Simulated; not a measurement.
# SmO3: from a guess to a relaxed structure, part 3 of 4

The task: take a trial cell of SmO3 to zero force and stress.

DFT PBE, scalar-relativistic, plane waves, PAW; 4f electrons in the core of a trivalent norm-conserving potential. Earlier steps stand in the parts before.

### 5 Relaxation on the finer mesh

The end of the coarse run is made exact in the group found at a tolerance of 0.06 Å and reduced to its primitive cell.

input.yaml

```yaml
crystal:
  lattice:
    - [4.413575987, 0.0, 0.0]
    - [0.0, 4.6076450013, 0.0]
    - [0.0, 0.0, 5.8993061821]
  atoms:
    - { symbol: Sm, position: [0.0, 0.0, 0.0] }
    - { symbol: O, position: [0.8372757448, 0.5, 0.0] }
    - { symbol: O, position: [0.5, 0.0, 0.0] }
    - { symbol: O, position: [0.1627242552, 0.5, 0.0] }
basis:
  ecutwfc: 690
kpoints:
  mp_grid: { grid: [10, 10, 8] }
hamiltonian:
  xc: pbe
  pseudopotentials:
    kind: paw
    paw: { Sm: "pseudopotentials/pbe/nc/lanthanide_3plus/Sm.nc.paw" }
scf:
  occupations: { method: gaussian, width: 0.1 }
output:
  forces: true
  stress: true
  eigenvalues: true
relax:
  adjacent_minimum: "off"
  f_tol: 0.01
  max_steps: 80
  cell: { stress_tol: 0.05 }
```

Command:

```
> dft run input.yaml --threads 1 --pin off --max-ram 2560MiB --backend cpu --events-out ev --progress --plain --runs-dir out
```

Standard output:

```text
Warning: RAYON_NUM_THREADS=1 ignored (pool sized by the plan → 1); use --threads N
Sm: read from a norm-conserving record beside PAW files; such a site has no one-centre terms, and under a hybrid no exact exchange with its core (scaled_semilocal), whatever hamiltonian.pseudopotentials.frozen_core_exchange says
Engine: dft, x86_64-unknown-linux-gnu
Pseudopotentials: kind: paw
Pseudopotential: Sm, nc, valence charge 11, recommended cutoff 680.284656 eV (normal), <dir>
Pseudopotential: O, paw, valence charge 6, recommended cutoff 420 eV (normal), O.paw
Functional definition: PBE
  parameter kappa = 0.804
  parameter beta = 0.06672455060314922
  exchange = pbe_x(kappa = kappa, mu = beta*pi^2/3)
  correlation = pbe_c(beta = beta)
Crystal: 4 atoms, lattice volume = 119.969 Å³
Basis set: ecut = 690 eV, 4945 PW (Γ), exchange–correlation on 80×80×108 points (8 copies of the dense FFT grid, shifted against one another)
Bands: 19, of which v1, the nominal top of the filled ones, is band 15 counted from 1 (14 counted from 0)
Symmetry: 8 space group operations
Space group: Pmmm (ITA 47), of the structure as read, at distance tolerance 4.9e-5 Å
k-points: 180 of 800
Non-local potential: Sm, projectors of the file, l = 0: 2, l = 1: 2, l = 2: 2, l = 3: 1
Non-local potential: O, projectors of the file, l = 0: 2, l = 1: 2, l = 2: 1
PAW form: soft (Blöchl's): semilocal exchange-correlation on the pseudo side does not see the compensation charge
PAW one-centre angular grid: O, 110 points (default); XC on 64 Gauss nodes
Initial density: superposition of atomic densities (neutral atoms: chi_scale 0, normalization atom)
Initial wavefunctions: pseudopotential atomic-orbital guess
Functional: x = pbe(κ = 0.804, μ = 0.2195149727645171), c = pbe(β = 0.06672455060314922)
SCF iter   1: F=—  HF=-2795.426251 eV  |F-HF|=—  |Δ(HF+E_count)|=         —  Δρ=1.12e-1  dr2=1.81e1  ethr=3.10e-3  ⟨swp⟩=4.9  Hψ=15421  notcnv=0
preconditioner: auto → LDOS  [metal: Δε(μ)=0.019 eV  Ē_g=14.158 eV  σ=0.100 eV  W_gap=0.11  n_scr=20 (ndim 8)  ℏωp=17.0 eV  f_vac=0.314  D(μ)=9.26/eV (n_scr^D=98)  β→1.0]
SCF iter   2: F=—  HF=-2798.771162 eV  |F-HF|=—  |Δ(HF+E_count)|=    3.34e0  Δρ=2.21e-1  dr2=6.91e1  ethr=3.10e-3  ⟨swp⟩=4.1  Hψ=11402  notcnv=0  defer=1  recentre
SCF iter   3: F=—  HF=-2791.508198 eV  |F-HF|=—  |Δ(HF+E_count)|=    7.26e0  Δρ=5.84e-2  dr2=6.66e0  ethr=3.10e-3  ⟨swp⟩=3.5  Hψ=10339  notcnv=0  defer=46
SCF iter   4: F=—  HF=-2790.462422 eV  |F-HF|=—  |Δ(HF+E_count)|=    1.05e0  Δρ=4.01e-2  dr2=1.37e0  ethr=3.10e-3  ⟨swp⟩=2.5  Hψ=7197  notcnv=0
SCF iter   5: F=—  HF=-2790.355697 eV  |F-HF|=—  |Δ(HF+E_count)|=   1.07e-1  Δρ=2.45e-2  dr2=6.46e-1  ethr=3.10e-3  ⟨swp⟩=3.1  Hψ=7513  notcnv=0  defer=15
SCF iter   6: F=—  HF=-2790.281600 eV  |F-HF|=—  |Δ(HF+E_count)|=   7.41e-2  Δρ=1.56e-2  dr2=2.46e-1  ethr=2.23e-3  ⟨swp⟩=2.3  Hψ=5181  notcnv=0  defer=15
SCF iter   7: F=—  HF=-2790.255922 eV  |F-HF|=—  |Δ(HF+E_count)|=   2.57e-2  Δρ=5.25e-3  dr2=2.02e-2  ethr=8.50e-4  ⟨swp⟩=2.1  Hψ=6076  notcnv=0  defer=15
SCF iter   8: F=—  HF=-2790.253415 eV  |F-HF|=—  |Δ(HF+E_count)|=   2.51e-3  Δρ=1.33e-3  dr2=1.00e-3  ethr=6.98e-5  ⟨swp⟩=2.0  Hψ=6114  notcnv=0
SCF iter   9: F=—  HF=-2790.253350 eV  |F-HF|=—  |Δ(HF+E_count)|=   6.45e-5  Δρ=7.24e-4  dr2=2.21e-4  ethr=3.45e-6  ⟨swp⟩=2.3  Hψ=6030  notcnv=0
SCF iter  10: F=—  HF=-2790.253314 eV  |F-HF|=—  |Δ(HF+E_count)|=   3.61e-5  Δρ=4.10e-4  dr2=2.30e-4  ethr=7.61e-7  ⟨swp⟩=2.5  Hψ=4830  notcnv=0
SCF iter  11: F=—  HF=-2790.253304 eV  |F-HF|=—  |Δ(HF+E_count)|=   1.01e-5  Δρ=8.95e-5  dr2=9.94e-6  ethr=7.61e-7  ⟨swp⟩=1.1  Hψ=3452  notcnv=0
SCF iter  12: F=—  HF=-2790.253333 eV  |F-HF|=—  |Δ(HF+E_count)|=   2.91e-5  Δρ=1.40e-5  dr2=2.44e-7  ethr=3.43e-8  ⟨swp⟩=2.0  Hψ=3935  notcnv=0
iter 13 did not close the SCF: its close was put off until two iterations running show no level that it waits for move by more than its bar (scf_convergence_deferred on its scf_iter line)
SCF iter  13: F=-2790.253333 eV  HF=-2790.253333 eV  |F-HF|=7.58e-9  |Δ(HF+E_count)|=   1.84e-8  Δρ=3.25e-6  dr2=1.00e-8  ethr=3.45e-10  ⟨swp⟩=6.2  Hψ=17069  notcnv=0
iter 14 did not close the SCF: its close was put off until two iterations running show no level that it waits for move by more than its bar (scf_convergence_deferred on its scf_iter line)
SCF iter  14: F=-2790.253333 eV  HF=-2790.253333 eV  |F-HF|=9.01e-10  |Δ(HF+E_count)|=  5.23e-11  Δρ=9.47e-7  dr2=1.12e-9  ethr=3.45e-11  ⟨swp⟩=2.2  Hψ=9352  notcnv=0
SCF iter  15: F=-2790.253333 eV  HF=-2790.253333 eV  |F-HF|=1.36e-12  |Δ(HF+E_count)|=  4.23e-11  Δρ=9.73e-8  dr2=9.37e-12  ethr=3.85e-12  ⟨swp⟩=1.2  Hψ=7602  notcnv=0
SCF 1 converged in 15 iterations: F = -2790.253333 eV  dr2 = 9.37e-12
relax step   1: F+E_penalty+E_count = -2790.25333327 eV  Δ(F+E_penalty+E_count) = +0.000e0 eV  max|allowed force component| = 7.844e-2 eV/Å  Δτ_max = 0.0000 Å  P = +0.045 GPa  Ω = 119.969 Å³  (15 SCF iters, dr2 threshold 1.00e-7 eV, accepted)
Crystal: 4 atoms, lattice volume = 120.945 Å³
Basis set: ecut = 690 eV, 4985 PW (Γ), exchange–correlation on 80×80×108 points (8 copies of the dense FFT grid, shifted against one another)
Initial density: handed on by an earlier stage of this run
Initial wavefunctions: those handed on with the density
iter 1 solved again at ethr=7.17e-6 eV; its pass at ethr=3.10e-3 eV (dr2=2.08e-3 eV) is discarded
SCF iter   1: F=—  HF=-2790.254327 eV  |F-HF|=—  |Δ(HF+E_count)|=         —  Δρ=1.22e-3  dr2=2.02e-3  ethr=7.17e-6  ⟨swp⟩=2.2  Hψ=24347  notcnv=0
preconditioner: auto → LDOS  [metal: Δε(μ)=0.003 eV  Ē_g=13.311 eV  σ=0.100 eV  W_gap=0.02  n_scr=20 (ndim 8)  ℏωp=17.5 eV  f_vac=0.471  D(μ)=8.55/eV (n_scr^D=98)  β→1.0]
SCF iter   2: F=—  HF=-2790.255191 eV  |F-HF|=—  |Δ(HF+E_count)|=   8.64e-4  Δρ=7.64e-4  dr2=9.29e-4  ethr=6.96e-6  ⟨swp⟩=2.1  Hψ=5067  notcnv=0
SCF iter   3: F=—  HF=-2790.255128 eV  |F-HF|=—  |Δ(HF+E_count)|=   6.31e-5  Δρ=3.53e-4  dr2=1.03e-4  ethr=3.20e-6  ⟨swp⟩=1.2  Hψ=3477  notcnv=0
SCF iter   4: F=—  HF=-2790.255128 eV  |F-HF|=—  |Δ(HF+E_count)|=   6.67e-8  Δρ=1.65e-4  dr2=2.97e-5  ethr=3.54e-7  ⟨swp⟩=2.2  Hψ=5655  notcnv=0
iter 5 did not close the SCF: its close was put off until two iterations running show no level that it waits for move by more than its bar (scf_convergence_deferred on its scf_iter line)
SCF iter   5: F=-2790.255128 eV  HF=-2790.255127 eV  |F-HF|=2.34e-7  |Δ(HF+E_count)|=   9.07e-7  Δρ=1.49e-5  dr2=1.85e-7  ethr=1.33e-9  ⟨swp⟩=6.3  Hψ=18918  notcnv=0
iter 6 did not close the SCF: its close was put off until two iterations running show no level that it waits for move by more than its bar (scf_convergence_deferred on its scf_iter line)
SCF iter   6: F=-2790.255128 eV  HF=-2790.255128 eV  |F-HF|=1.28e-9  |Δ(HF+E_count)|=   3.04e-7  Δρ=4.62e-6  dr2=1.78e-8  ethr=6.39e-10  ⟨swp⟩=3.8  Hψ=13849  notcnv=0
SCF iter   7: F=-2790.255128 eV  HF=-2790.255128 eV  |F-HF|=1.05e-10  |Δ(HF+E_count)|=   7.50e-9  Δρ=1.25e-6  dr2=1.39e-9  ethr=6.14e-11  ⟨swp⟩=2.1  Hψ=10462  notcnv=0
SCF 2 converged in 7 iterations: F = -2790.255128 eV  dr2 = 1.39e-9
relax step   2: F+E_penalty+E_count = -2790.25512767 eV  Δ(F+E_penalty+E_count) = -1.794e-3 eV  max|allowed force component| = 6.757e-2 eV/Å  Δτ_max = 0.0003 Å  P = +0.034 GPa  Ω = 120.945 Å³  energy of the carried Pulay correction = -2.435e-5 eV  (7 SCF iters, dr2 threshold 3.85e-7 eV, accepted)
Crystal: 4 atoms, lattice volume = 125.489 Å³
Basis set: ecut = 690 eV, 5135 PW (Γ), exchange–correlation on 80×80×108 points (8 copies of the dense FFT grid, shifted against one another)
iter 1 solved again at ethr=4.37e-5 eV; its pass at ethr=3.10e-3 eV (dr2=1.27e-2 eV) is discarded
SCF iter   1: F=—  HF=-2790.245887 eV  |F-HF|=—  |Δ(HF+E_count)|=         —  Δρ=2.63e-3  dr2=1.25e-2  ethr=4.37e-5  ⟨swp⟩=2.6  Hψ=26665  notcnv=0
preconditioner: auto → LDOS  [metal: Δε(μ)=0.012 eV  Ē_g=13.377 eV  σ=0.100 eV  W_gap=0.07  n_scr=20 (ndim 8)  ℏωp=17.2 eV  f_vac=0.488  D(μ)=8.45/eV (n_scr^D=94)  β→1.0]
SCF iter   2: F=—  HF=-2790.259808 eV  |F-HF|=—  |Δ(HF+E_count)|=   1.39e-2  Δρ=1.75e-3  dr2=3.30e-3  ethr=4.30e-5  ⟨swp⟩=2.9  Hψ=6935  notcnv=0
SCF iter   3: F=—  HF=-2790.259686 eV  |F-HF|=—  |Δ(HF+E_count)|=   1.22e-4  Δρ=7.76e-4  dr2=4.74e-4  ethr=1.14e-5  ⟨swp⟩=2.2  Hψ=4773  notcnv=0
SCF iter   4: F=—  HF=-2790.259559 eV  |F-HF|=—  |Δ(HF+E_count)|=   1.27e-4  Δρ=5.67e-4  dr2=3.09e-4  ethr=1.64e-6  ⟨swp⟩=2.1  Hψ=5962  notcnv=0
SCF iter   5: F=—  HF=-2790.259534 eV  |F-HF|=—  |Δ(HF+E_count)|=   2.53e-5  Δρ=8.58e-5  dr2=9.64e-6  ethr=1.06e-6  ⟨swp⟩=1.7  Hψ=3853  notcnv=0
SCF iter   6: F=—  HF=-2790.259656 eV  |F-HF|=—  |Δ(HF+E_count)|=   1.23e-4  Δρ=2.12e-5  dr2=6.20e-7  ethr=3.32e-8  ⟨swp⟩=2.3  Hψ=5254  notcnv=0
iter 7 did not close the SCF: its close was put off until two iterations running show no level that it waits for move by more than its bar (scf_convergence_deferred on its scf_iter line)
SCF iter   7: F=-2790.259656 eV  HF=-2790.259656 eV  |F-HF|=1.57e-9  |Δ(HF+E_count)|=   1.12e-7  Δρ=4.28e-6  dr2=1.40e-8  ethr=9.84e-10  ⟨swp⟩=7.6  Hψ=17175  notcnv=0
iter 8 did not close the SCF: its close was put off until two iterations running show no level that it waits for move by more than its bar (scf_convergence_deferred on its scf_iter line)
SCF iter   8: F=-2790.259656 eV  HF=-2790.259656 eV  |F-HF|=6.66e-10  |Δ(HF+E_count)|=   5.62e-9  Δρ=1.29e-6  dr2=1.69e-9  ethr=4.83e-11  ⟨swp⟩=2.1  Hψ=10616  notcnv=0
SCF iter   9: F=-2790.259656 eV  HF=-2790.259656 eV  |F-HF|=1.26e-10  |Δ(HF+E_count)|=  1.11e-10  Δρ=3.99e-7  dr2=2.18e-10  ethr=5.81e-12  ⟨swp⟩=1.6  Hψ=9274  notcnv=0
SCF 3 converged in 9 iterations: F = -2790.259656 eV  dr2 = 2.18e-10
relax step   3: F+E_penalty+E_count = -2790.25965633 eV  Δ(F+E_penalty+E_count) = -4.529e-3 eV  max|allowed force component| = 5.984e-2 eV/Å  Δτ_max = 0.0013 Å  P = +0.103 GPa  Ω = 125.489 Å³  energy of the carried Pulay correction = -1.353e-4 eV  (9 SCF iters, dr2 threshold 2.85e-7 eV, accepted)
[... from here on, the SCF cycles and remarks between the steps are left out ...]
relax step   4: F+E_penalty+E_count = -2790.26425811 eV  Δ(F+E_penalty+E_count) = -4.602e-3 eV  max|allowed force component| = 1.060e-2 eV/Å  Δτ_max = 0.0002 Å  P = +0.018 GPa  Ω = 131.178 Å³  energy of the carried Pulay correction = -2.685e-4 eV  (9 SCF iters, dr2 threshold 3.90e-7 eV, accepted)
relax step   5: F+E_penalty+E_count = -2790.26490805 eV  Δ(F+E_penalty+E_count) = -6.499e-4 eV  max|allowed force component| = 7.595e-4 eV/Å  Δτ_max = 0.0002 Å  P = -0.011 GPa  Ω = 135.451 Å³  energy of the carried Pulay correction = -3.647e-4 eV  (9 SCF iters, dr2 threshold 1.10e-8 eV, accepted)
relax step   6: F+E_penalty+E_count = -2790.26495061 eV  Δ(F+E_penalty+E_count) = -4.257e-5 eV  max|allowed force component| = 2.696e-4 eV/Å  Δτ_max = 0.0001 Å  P = +0.004 GPa  Ω = 134.720 Å³  energy of the carried Pulay correction = -3.485e-4 eV  (8 SCF iters, accepted)
relax step   7: F+E_penalty+E_count = -2790.26759771 eV  Δ(F+E_penalty+E_count) = -2.647e-3 eV  max|allowed force component| = 5.036e-4 eV/Å  Δτ_max = 0.0000 Å  P = +0.041 GPa  Ω = 134.720 Å³  stress off target by 8.53e-2 GPa  SCF on the basis re-selected at this cell (its energy is not comparable with the rows above)  (8 SCF iters)
relax step   8: F+E_penalty+E_count = -2790.26940235 eV  Δ(F+E_penalty+E_count) = -1.805e-3 eV  max|allowed force component| = 1.940e-3 eV/Å  Δτ_max = 0.0000 Å  P = +0.050 GPa  Ω = 138.869 Å³  energy of the carried Pulay correction = -8.992e-5 eV  (9 SCF iters, dr2 threshold 1.82e-8 eV, accepted)
relax step   9: F+E_penalty+E_count = -2790.27073242 eV  Δ(F+E_penalty+E_count) = -1.330e-3 eV  max|allowed force component| = 3.118e-3 eV/Å  Δτ_max = 0.0004 Å  P = -0.020 GPa  Ω = 144.904 Å³  energy of the carried Pulay correction = -3.309e-4 eV  (10 SCF iters, dr2 threshold 9.21e-9 eV, accepted)
relax step  10: F+E_penalty+E_count = -2790.27073145 eV  Δ(F+E_penalty+E_count) = +9.692e-7 eV  max|allowed force component| = 2.646e-3 eV/Å  Δτ_max = 0.0002 Å  P = +0.010 GPa  Ω = 148.360 Å³  energy of the carried Pulay correction = -4.893e-4 eV  (12 SCF iters, accepted)
relax step  11: F+E_penalty+E_count = -2790.27081743 eV  Δ(F+E_penalty+E_count) = -8.598e-5 eV  max|allowed force component| = 5.744e-4 eV/Å  Δτ_max = 0.0001 Å  P = +0.001 GPa  Ω = 147.256 Å³  energy of the carried Pulay correction = -4.395e-4 eV  (9 SCF iters, accepted)
Basis set: ecut = 690 eV, 6071 PW (Γ), exchange–correlation on 80×80×128 points (8 copies of the dense FFT grid, shifted against one another)
iter 1 solved again at ethr=2.04e-8 eV; its pass at ethr=3.10e-3 eV (dr2=5.91e-6 eV) is discarded
SCF iter   1: F=—  HF=-2790.271137 eV  |F-HF|=—  |Δ(HF+E_count)|=         —  Δρ=1.57e-4  dr2=1.96e-6  ethr=2.04e-8  ⟨swp⟩=4.8  Hψ=29529  notcnv=0
preconditioner: auto → LDOS  [metal: Δε(μ)=0.058 eV  Ē_g=13.238 eV  σ=0.100 eV  W_gap=0.30  n_scr=20 (ndim 8)  ℏωp=15.9 eV  f_vac=0.547  D(μ)=8.54/eV (n_scr^D=86)  β→1.0]
SCF iter   2: F=—  HF=-2790.272028 eV  |F-HF|=—  |Δ(HF+E_count)|=   8.91e-4  Δρ=1.81e-5  dr2=5.87e-7  ethr=6.77e-9  ⟨swp⟩=2.9  Hψ=7404  notcnv=0
SCF iter   3: F=—  HF=-2790.272027 eV  |F-HF|=—  |Δ(HF+E_count)|=   8.82e-7  Δρ=6.07e-6  dr2=6.42e-8  ethr=2.02e-9  ⟨swp⟩=2.0  Hψ=4864  notcnv=0
SCF iter   4: F=—  HF=-2790.272028 eV  |F-HF|=—  |Δ(HF+E_count)|=   8.15e-7  Δρ=3.66e-6  dr2=1.15e-8  ethr=2.21e-10  ⟨swp⟩=2.0  Hψ=4737  notcnv=0
SCF iter   5: F=—  HF=-2790.272028 eV  |F-HF|=—  |Δ(HF+E_count)|=   7.13e-9  Δρ=9.21e-7  dr2=6.56e-10  ethr=3.97e-11  ⟨swp⟩=2.0  Hψ=5030  notcnv=0
SCF iter   6: F=—  HF=-2790.272028 eV  |F-HF|=—  |Δ(HF+E_count)|=  5.91e-10  Δρ=5.00e-7  dr2=3.38e-10  ethr=2.26e-12  ⟨swp⟩=2.3  Hψ=5361  notcnv=0
SCF iter   7: F=—  HF=-2790.272028 eV  |F-HF|=—  |Δ(HF+E_count)|=  6.27e-10  Δρ=2.86e-7  dr2=1.15e-10  ethr=1.16e-12  ⟨swp⟩=1.7  Hψ=3921  notcnv=0
SCF iter   8: F=-2790.272028 eV  HF=-2790.272028 eV  |F-HF|=7.28e-12  |Δ(HF+E_count)|=  4.92e-10  Δρ=6.42e-8  dr2=6.74e-12  ethr=1.00e-12  ⟨swp⟩=5.5  Hψ=13273  notcnv=0
the search or the solves at the SCF's close seem to have found levels that the self-consistency loop had missed (the run counts 1). By its estimate they hold under 1e-12 electrons; where the run keeps them, the occupations were computed again with them
SCF 12 converged in 8 iterations: F = -2790.272028 eV  dr2 = 6.74e-12
relax step  12: F+E_penalty+E_count = -2790.27202780 eV  Δ(F+E_penalty+E_count) = -1.210e-3 eV  max|allowed force component| = 2.936e-6 eV/Å  Δτ_max = 0.0000 Å  P = +0.014 GPa  Ω = 147.256 Å³  stress off target by 3.58e-2 GPa  SCF on the basis re-selected at this cell (its energy is not comparable with the rows above)  (8 SCF iters)
basis re-selected at this cell: Δ(F+E_penalty+E_count) = -1.210e-3 eV, ΔP = +0.013 GPa vs the last step (what re-selecting the basis moved, of the pressure what is left beyond the Pulay correction that the steps carried, after the strain that the cell walked since its last selection, with what the two solves' SCF thresholds leave and, on support functions, any second-order correction that the steps lacked; it is no measure of the basis error at this ecutwfc). The dense FFT grid was sized anew with the basis: this SCF ran on 40×40×64 points, the steps before it on 40×40×60, so part of this shift can come from that change (see relax.cell in the input reference). This SCF's stress stands 3.58e-2 GPa from its target on what of the cell is left free (relax.cell.stress_tol is 5.00e-2 GPa) and its largest allowed force component is 2.94e-6 eV/Å (relax.f_tol is 1.00e-2 eV/Å): within both
SCF converged after 8 iterations
Free energy (F): -2790.272028 eV
Harris-Foulkes:  -2790.272028 eV  (|F-HF|=7.28e-12)
Internal energy: -2790.229311 eV  (E = F + TS)
E sigma→0 (E₀):  -2790.250669 eV
Entropy (-TS):   -0.042717 eV (-10.679 meV/atom)
Fermi energy:    0.416115 eV
--- Per-component energies (eV) ---
  E_band       = -329.822264
  E_kinetic    = 776.627185
  E_local      = -4132.757948  (includes V_loc(G=0)·N_el)
  E_nonlocal   = 178.818872
  E_hartree    = 1709.026024
  E_xc         = -490.866502
  E_vxc        = -466.095507  (∫ρ·V_xc dr)
  E_paw        = -472.011902  (= ΣΔE_a)
  E_vpaw       = -104.467714  (= ΣTr[D̂ρ^β])
  E_aug_tail   = 0.000796  (compensation charges beyond the density's cutoff)
  E_ewald      = -359.065837
  E_smearing   = -0.042717  (= −TS)
  E_closure    = -0.000000  (closes the sum)
  Σ components = -2790.272028   (vs F -2790.272028, Δ=0.00e0)
--- Forces (eV/Å), atoms counted from 1 ---
  atom   1  Sm    -0.00000000     0.00000000     0.00000000
  atom   2  O     -0.00000294    -0.00000000    -0.00000000
  atom   3  O      0.00000000    -0.00000000     0.00000000
  atom   4  O      0.00000294     0.00000000     0.00000000
  max |Σ_I F_I| component: 3.94e-31 eV/Å
--- Stress (GPa, compression-positive) ---
        0.003164       0.000000      -0.000000
        0.000000       0.001900       0.000000
       -0.000000       0.000000       0.035793
  P = ⅓ Tr σ = 0.0136 GPa (0.136 kbar)
--- Band table (eV; the first three rows and the last of 180) ---
  k-point 0: bands = ["-39.7336", "-21.5832", "-19.5176", "-19.3108", "-19.0335", "-15.5356", "-13.6067", "-5.2797", "-4.1202", "-3.7556", "-1.2867", "-0.5995", "-0.1803", "0.2846", "0.3482", "2.0051", "3.8797", "4.7116", "5.6312"]
  k-point 1: bands = ["-39.7336", "-21.5832", "-19.5176", "-19.3108", "-19.0335", "-15.5356", "-13.6067", "-5.2797", "-4.1208", "-3.7556", "-1.2867", "-0.6019", "-0.1803", "0.2844", "0.3482", "2.0670", "3.8765", "4.7091", "5.0355"]
  k-point 2: bands = ["-39.7336", "-21.5832", "-19.5176", "-19.3108", "-19.0335", "-15.5356", "-13.6067", "-5.2796", "-4.1222", "-3.7556", "-1.2866", "-0.6075", "-0.1803", "0.2839", "0.3482", "2.2444", "3.8688", "4.3901", "4.7031"]
  k-point 179: bands = ["-39.7213", "-22.3541", "-19.8372", "-19.4974", "-17.9232", "-14.0528", "-13.6340", "-5.4330", "-4.6212", "-4.2927", "-2.7708", "-1.3923", "-0.9063", "-0.2695", "0.1415", "3.5378", "4.9284", "5.2989", "5.9400"]
--- Relaxed structure (10 steps of the walk, 10 accepted, 2 SCFs on fresh bases) ---
  F+E_penalty+E_count = -2790.27202780 eV   max|allowed force component| = 2.936e-6 eV/Å   (the final SCF, on the basis selected at the relaxed cell)
  cell:  # Å, volume = 147.2559 Å³
    - [4.40596920003198, 0.0, 0.0]
    - [0.0, 4.62414528501193, 0.0]
    - [0.0, 0.0, 7.227694103780666]
  atoms:
    - { symbol: Sm, position: [7.67661370053852e-22, 0.0, 0.0] }
    - { symbol: O, position: [0.8375339347113683, 0.5, 0.0] }
    - { symbol: O, position: [0.49999999999999994, 0.0, 0.0] }
    - { symbol: O, position: [0.16246606528863175, 0.5, 0.0] }
```

It took 4.3 min on 1 thread of AMD EPYC 9R45 (Zen 5), shared host; peak memory 1.1 GiB.

Step by step:

```
step  energy from step 1 (eV/cell)  largest force component (eV/Å)  pressure (GPa)  volume (Å³)
   1                        0.0000                          0.0784            0.05       119.97
   2                       -0.0018                          0.0676            0.03       120.94
   3                       -0.0063                          0.0598            0.10       125.49
   4                       -0.0109                          0.0106            0.02       131.18
   5                       -0.0116                          0.0008           -0.01       135.45
   6                       -0.0116                          0.0003            0.00       134.72
   7                       -0.0143                          0.0005            0.04       134.72
   8                       -0.0161                          0.0019            0.05       138.87
   9                       -0.0174                          0.0031           -0.02       144.90
  10                       -0.0174                          0.0026            0.01       148.36
  11                       -0.0175                          0.0006            0.00       147.26
  12                       -0.0187                          0.0000            0.01       147.26
```

Step 1 is the start. Steps 7, 12 each repeat the geometry before them on a plane-wave basis chosen anew, so the energy can jump there without any move.

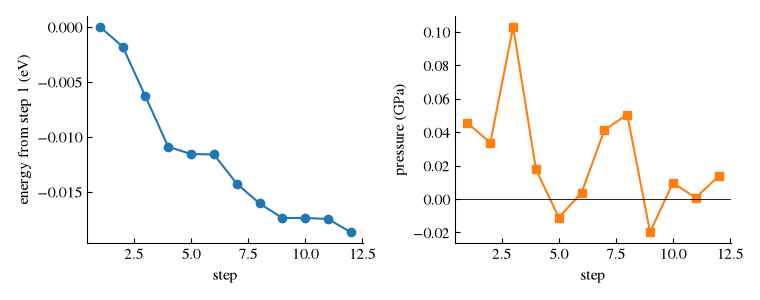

Energy and pressure along the relaxation.

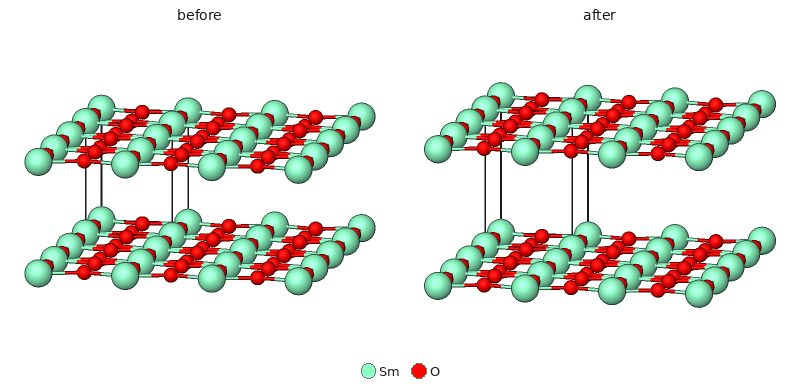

Before and after, at one scale.

|  | before | after | change |
| --- | --- | --- | --- |
| a (Å) | 4.414 | 4.406 | -0.2 % |
| b (Å) | 4.608 | 4.624 | +0.4 % |
| c (Å) | 5.899 | 7.228 | +22.5 % |
| volume (Å³/atom) | 29.99 | 36.81 | +22.7 % |
| shortest distance (Å) | 1.436 | 1.432 | -0.3 % |
| space group (0.01 Å) | Pmmm | Pmmm | same |

The end holds layers, chains or molecules that no bond joins, and this functional has no dispersion term, so the space between them comes out too large.

Forces and stress were held to the start's 8 operations: a distortion of lower symmetry was not tested.

(Continued in part 4 of 4.)
